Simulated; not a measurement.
# Run report: HfV2, single-point calculation

HfV2 (Fd-3m, 6 atoms in the cell), computed with DFT LDA, scalar-relativistic, plane waves, PAW, no spin polarisation.

The structure derives from an entry of the Crystallography Open Database.

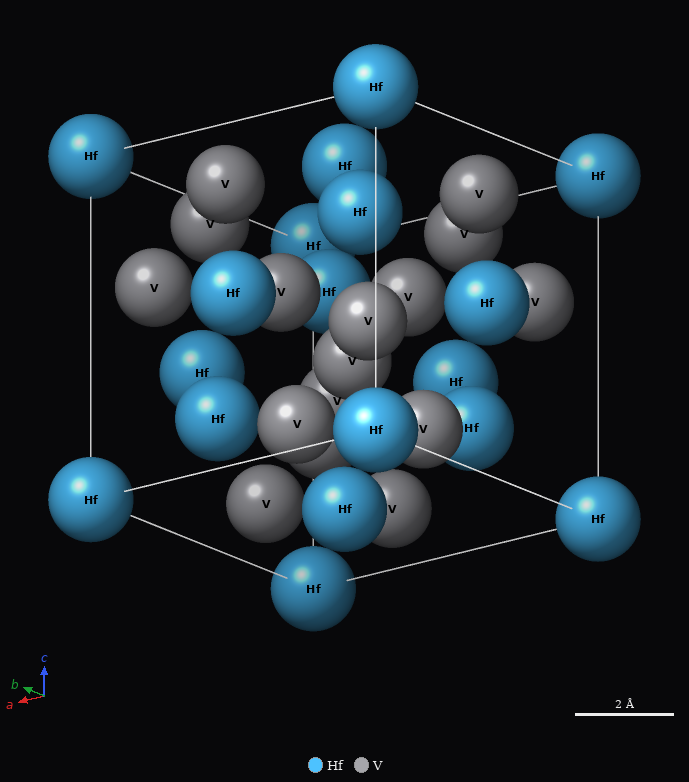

The structure (spheres-only view of the cell 4 times as large as that of the calculation, set on its symmetry axes, seen at an oblique angle).

**Input file**
```yaml
crystal:
  lattice:
    - [0.0, 3.706, 3.706]
    - [3.706, 0.0, 3.706]
    - [3.706, 3.706, 0.0]
  atoms:
    - { symbol: Hf, position: [0.0, 0.0, 0.0] }
    - { symbol: Hf, position: [0.25, 0.25, 0.25] }
    - { symbol: V, position: [0.625, 0.625, 0.625] }
    - { symbol: V, position: [0.125, 0.625, 0.625] }
    - { symbol: V, position: [0.625, 0.625, 0.125] }
    - { symbol: V, position: [0.625, 0.125, 0.625] }
basis:
  ecutwfc: 420
kpoints:
  mp_grid: { grid: [4, 4, 4] }
hamiltonian:
  xc: lda
scf:
  occupations: { method: gaussian, width: 0.1 }
output:
  forces: true
  stress: true
  eigenvalues: true
```

Hardware: 2 threads of Intel Xeon @ 2.50GHz (Skylake/Cascade Lake), 189 GiB of memory available, shared host.

Launched with:
```bash
dft run input.yaml --threads 2 --pin off --max-ram 5120MiB --backend cpu --events-out ev --progress --plain --runs-dir out
```

**Log**
```
Engine: dft, x86_64-unknown-linux-gnu
Pseudopotentials: kind: paw
Pseudopotential: Hf, paw, valence charge 26, recommended cutoff 420 eV (normal), Hf.paw
Pseudopotential: V, paw, valence charge 13, recommended cutoff 420 eV (normal), V.paw
Functional definition: SPW92
  exchange = slater_x
  correlation = pw_c
Crystal: 6 atoms, lattice volume = 101.800 Å³
Basis set: ecut = 420 eV, 1989 PW (Γ)
Bands: 63, of which v1, the nominal top of the filled ones, is band 52 counted from 1 (51 counted from 0)
Symmetry: 48 space group operations
Space group: Fd-3m (ITA 227), of the structure as read, at distance tolerance 4.7e-5 Å
k-points: 8 of 64
Non-local potential: Hf, projectors of the file, l = 0: 3, l = 1: 2, l = 2: 2, l = 3: 3
Non-local potential: V, projectors of the file, l = 0: 3, l = 1: 2, l = 2: 3, l = 3: 1
PAW form: soft (Blöchl's): semilocal exchange-correlation on the pseudo side does not see the compensation charge
PAW frozen core: Hf, regenerated for the run's functional, and the local potential with it (the file was generated under x = pbe(κ = 0.804, μ = 0.2195149727645171), c = pbe(β = 0.06672455060314922))
PAW frozen core: V, regenerated for the run's functional, and the local potential with it (the file was generated under x = pbe(κ = 0.804, μ = 0.2195149727645171), c = pbe(β = 0.06672455060314922))
PAW one-centre angular grid: Hf, 590 points (default); XC on 64 Gauss nodes
PAW one-centre angular grid: V, 590 points (default); XC on 64 Gauss nodes
Initial density: superposition of atomic densities (neutral atoms: chi_scale 0, normalization atom), corrected by the library's trained network
Initial wavefunctions: pseudopotential atomic-orbital guess
Functional: x = slater, c = lda
SCF iter   1: F=—  HF=-42394.824625 eV  |F-HF|=—  |Δ(HF+E_count)|=         —  Δρ=7.84e-3  dr2=5.60e-2  ethr=1.77e-3  ⟨swp⟩=4.0  Hψ=1511  notcnv=0
preconditioner: auto → Kerker (q_TF=auto, 2.738 Å⁻¹)  [metal: Δε(μ)=0.012 eV  Ē_g=12.173 eV  σ=0.100 eV  W_gap=0.07  n_scr=26 (ndim 8)  ℏωp=30.3 eV  f_vac=0.000  D(μ)=17.54/eV (n_scr^D=306)]
SCF iter   2: F=—  HF=-42394.820634 eV  |F-HF|=—  |Δ(HF+E_count)|=   3.99e-3  Δρ=4.17e-3  dr2=1.34e-2  ethr=5.38e-5  ⟨swp⟩=1.0  Hψ=584  notcnv=0
SCF iter   3: F=—  HF=-42394.819566 eV  |F-HF|=—  |Δ(HF+E_count)|=   1.07e-3  Δρ=1.03e-3  dr2=1.32e-3  ethr=1.29e-5  ⟨swp⟩=2.0  Hψ=672  notcnv=0
SCF iter   4: F=—  HF=-42394.819104 eV  |F-HF|=—  |Δ(HF+E_count)|=   4.62e-4  Δρ=4.33e-4  dr2=1.36e-4  ethr=1.27e-6  ⟨swp⟩=2.0  Hψ=864  notcnv=0
SCF iter   5: F=—  HF=-42394.819021 eV  |F-HF|=—  |Δ(HF+E_count)|=   8.23e-5  Δρ=1.16e-4  dr2=1.13e-5  ethr=1.30e-7  ⟨swp⟩=2.1  Hψ=659  notcnv=0
SCF iter   6: F=—  HF=-42394.819031 eV  |F-HF|=—  |Δ(HF+E_count)|=   9.61e-6  Δρ=3.22e-5  dr2=4.92e-7  ethr=1.08e-8  ⟨swp⟩=2.1  Hψ=875  notcnv=0
SCF iter   7: F=-42394.819031 eV  HF=-42394.819031 eV  |F-HF|=4.36e-8  |Δ(HF+E_count)|=   6.82e-8  Δρ=9.41e-6  dr2=5.04e-8  ethr=9.62e-11  ⟨swp⟩=8.6  Hψ=2173  notcnv=0
SCF 1 converged in 7 iterations: F = -42394.819031 eV  dr2 = 5.04e-8
  greatest PAW one-centre occupation: 1.000 electrons in one spin orbital (limit 2), on the V atom at site 4 (counted from 0), in its partial waves of l = 0
SCF converged after 7 iterations
Free energy (F): -42394.819031 eV
Harris-Foulkes:  -42394.819031 eV  (|F-HF|=4.36e-8)
Internal energy: -42394.729120 eV  (E = F + TS)
E sigma→0 (E₀):  -42394.774075 eV
Entropy (-TS):   -0.089911 eV (-14.985 meV/atom)
Fermi energy:    16.706528 eV
--- Per-component energies (eV) ---
  E_band       = -601.542802
  E_kinetic    = 2186.665372
  E_local      = -14234.286936  (includes V_loc(G=0)·N_el)
  E_nonlocal   = -2627.002926
  E_hartree    = 6612.848693
  E_xc         = -1108.879101
  E_vxc        = -1187.966834  (∫ρ·V_xc dr)
  E_paw        = -17617.231875  (= ΣΔE_a)
  E_vpaw       = 2035.333510  (= ΣTr[D̂ρ^β])
  E_aug_tail   = 0.000973  (compensation charges beyond the density's cutoff)
  E_ewald      = -15613.142405
  E_core_change = 6.299084  (= ΣΔE_core)
  E_smearing   = -0.089911  (= −TS)
  E_closure    = -0.000000  (closes the sum)
  Σ components = -42394.819031   (vs F -42394.819031, Δ=0.00e0)
--- Forces (eV/Å), atoms counted from 1 ---
  atom   1  Hf     0.00000000     0.00000000     0.00000000
  atom   2  Hf     0.00000000     0.00000000     0.00000000
  atom   3  V      0.00000000    -0.00000000     0.00000000
  atom   4  V      0.00000000    -0.00000000    -0.00000000
  atom   5  V      0.00000000    -0.00000000     0.00000000
  atom   6  V      0.00000000     0.00000000     0.00000000
  max |Σ_I F_I| component: 4.63e-18 eV/Å
--- Stress (GPa, compression-positive) ---
      -15.483632      -0.000000       0.000000
       -0.000000     -15.483632      -0.000000
       -0.000000       0.000000     -15.483632
  P = ⅓ Tr σ = -15.4836 GPa (-154.836 kbar)
--- Band table (eV; the first three rows and the last of 8) ---
  k-point 0: bands = ["-46.1689", "-46.0105", "-46.0105", "-46.0105", "-44.3671", "-44.3337", "-20.8171", "-20.4811", "-20.4811", "-20.4811", "-20.3748", "-20.3748", "-20.0589", "-20.0589", "-20.0589", "-19.8864", "-19.8864", "-19.8864", "-13.1193", "-13.1193", "-13.1193", "-12.9126", "-12.9126", "-12.9126", "5.5897", "5.6024", "5.6024", "5.6024", "5.6091", "5.6091", "5.6091", "5.6252", "5.6252", "5.6252", "5.6307", "5.6307", "5.6307", "5.6320", "10.2461", "13.7348", "14.6055", "14.6055", "14.6055", "15.4496", "15.4496", "15.4496", "16.1376", "16.1376", "16.4369", "16.4369", "17.1518", "17.1518", "17.1518", "18.2950", "18.2950", "18.2950", "18.6318", "18.6318", "18.8168", "18.8168", "18.8168", "19.1218", "20.1643"]
  k-point 1: bands = ["-46.1523", "-46.0273", "-46.0106", "-46.0106", "-44.3639", "-44.3373", "-20.7411", "-20.4502", "-20.4502", "-20.4485", "-20.3496", "-20.3496", "-20.1053", "-20.1053", "-20.0588", "-20.0018", "-19.8989", "-19.8989", "-13.1257", "-13.1257", "-13.1112", "-12.9250", "-12.9048", "-12.9048", "5.5927", "5.6021", "5.6024", "5.6024", "5.6092", "5.6129", "5.6129", "5.6212", "5.6212", "5.6240", "5.6301", "5.6301", "5.6301", "5.6308", "10.9135", "13.8417", "14.5856", "14.6366", "14.6366", "14.8709", "15.6360", "15.6360", "16.2644", "16.2644", "16.5601", "16.5601", "16.5749", "16.9215", "16.9215", "17.8982", "18.3610", "18.3610", "18.4501", "18.5553", "18.5553", "18.7653", "18.9669", "18.9669", "19.8350"]
  k-point 2: bands = ["-46.1292", "-46.0506", "-46.0106", "-46.0106", "-44.3593", "-44.3422", "-20.6647", "-20.4306", "-20.4306", "-20.3154", "-20.2534", "-20.2534", "-20.2180", "-20.2148", "-20.2148", "-20.0587", "-19.9082", "-19.9082", "-13.1316", "-13.1316", "-13.1126", "-12.9277", "-12.8975", "-12.8975", "5.5964", "5.6018", "5.6079", "5.6079", "5.6082", "5.6082", "5.6083", "5.6224", "5.6235", "5.6235", "5.6261", "5.6261", "5.6291", "5.6308", "12.4205", "12.7851", "13.9829", "14.7189", "14.7189", "15.3630", "15.9674", "15.9674", "16.2978", "16.2978", "16.4667", "16.4905", "16.4905", "16.7040", "16.7334", "16.7334", "18.6763", "18.6763", "18.7076", "18.7076", "18.7150", "18.8068", "18.8068", "19.0064", "19.1370"]
  k-point 7: bands = ["-46.0899", "-46.0899", "-46.0107", "-46.0107", "-44.3509", "-44.3509", "-20.4841", "-20.4841", "-20.3796", "-20.3796", "-20.2513", "-20.2513", "-20.2451", "-20.2451", "-20.1208", "-20.1208", "-19.9588", "-19.9588", "-13.1547", "-13.1547", "-13.0162", "-13.0162", "-12.8786", "-12.8786", "5.6004", "5.6004", "5.6079", "5.6079", "5.6089", "5.6089", "5.6169", "5.6169", "5.6199", "5.6199", "5.6257", "5.6257", "5.6297", "5.6297", "13.5194", "13.5194", "13.7370", "13.7370", "15.4078", "15.4078", "15.7216", "15.7216", "16.1608", "16.1608", "16.1634", "16.1634", "16.6988", "16.6988", "16.9260", "16.9260", "17.3295", "17.3295", "18.2001", "18.2001", "19.2502", "19.2502", "19.3490", "19.3490", "19.8264"]
```

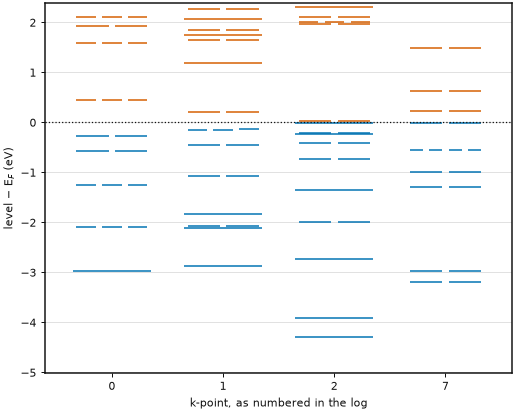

Kohn–Sham levels near the Fermi level (dotted) at the few k-points that the log prints; levels within 0.02 eV of each other stand side by side. The system is metallic on the full mesh.

**Results in brief**

| quantity | value |
| --- | --- |
| outcome | converged |
| space group (tolerance 0.01 Å) | Fd-3m (227) |
| electrons treated | 104 |
| free energy | −42394.8190 eV |
| Fermi energy | 16.707 eV |
| gap on the k-point mesh | none (metallic) |
| pressure | −15.48 GPa |
| largest force (length of the vector) | under 0.001 eV/Å |
| wall time | 3.9 s (CPU time 6.1 s) |
| peak memory | 0.43 GiB |

**Notes**

The run has no spin polarisation, so a magnetic state may lie lower. Spin–orbit coupling is left out, which matters for Hf. The cell is under a tension of 15.5 GPa at this level, so it is not at its equilibrium volume.
